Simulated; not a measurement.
# WSe₂: electron bands, by element

Three layers of WSe₂, a = 3.290 Å in the plane. A PBE calculation with spin–orbit coupling by the program (a plane-wave cutoff of 420 eV and 12 × 12 × 1 k-points). The size of the dots shows how much of each state lies on each element, as shares of the weight projected on atoms.

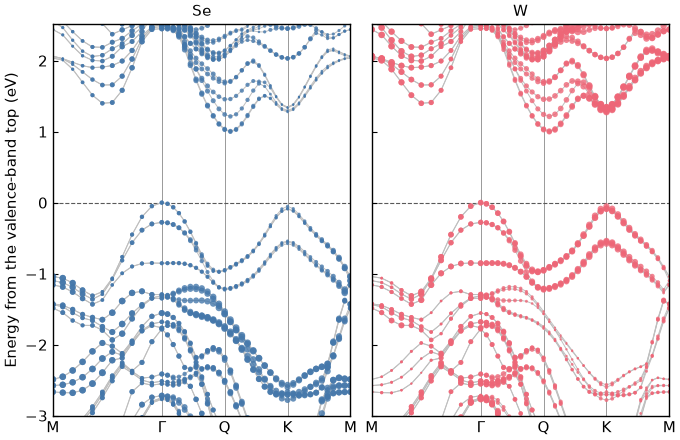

At the valence-band top, at Γ, 63 % of the weight lies on W and 37 % on Se. At the conduction-band bottom, between Q and K (about 9 % of the way from Q), 60 % of the weight lies on W and 40 % on Se. On the lines shown, the highest filled state is at Γ, the lowest empty one between Q and K (about 9 % of the way from Q). The gap between them is 1.00 eV and indirect; the smallest vertical gap is 1.33 eV, at K. PBE as a rule gives too small a gap, so the measured one is probably larger.

Run time: 7 min on 4 threads of Arm Neoverse V1, shared host (SCF and bands, PBE+D3(BJ), spin-orbit, WSe2, 9 atoms, k-mesh 12×12×1, cutoff 420 eV).
